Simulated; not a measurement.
# How the lattice of Zr takes up heat

Zirconium (Zr, space group P6₃/mmc, No. 194), with a = 3.245 Å and c = 5.153 Å. The phonons behind the curve were computed with r²SCAN from force constants that density-functional perturbation theory gave on 3 × 3 × 2 wavevectors (a plane-wave cutoff of 500 eV and 18 × 18 × 10 k-points), at the computed lattice constants.

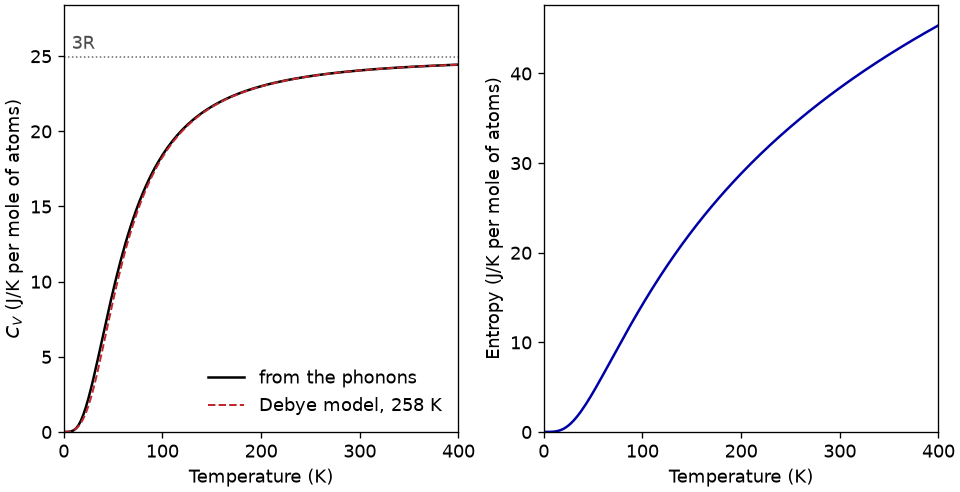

At 300 K the heat capacity is 24.0 J/K per mole of atoms, 96 % of the classical 3R = 24.9. Half of 3R is reached at 62 K and 90 % at 175 K. The highest phonon frequency is 210 cm⁻¹, which corresponds to 302 K: far below that temperature the stiffest modes are hardly excited. The dashed line is a Debye model with 258 K, taken from the second moment of the spectrum. It departs most near 38 K, where it is 0.8 J/K lower than the sum over the computed modes. The vibrational entropy at 300 K is 38.4 J/K per mole of atoms. All of this is harmonic, at constant volume.

Measured cost: 36 min on 4 threads of Intel Xeon at 2.50GHz (Skylake/Cascade Lake), shared host (DFPT phonons, r2SCAN, Zr, 2 atoms, k-mesh 18×18×10, cutoff 500 eV, q-mesh 3×3×2).
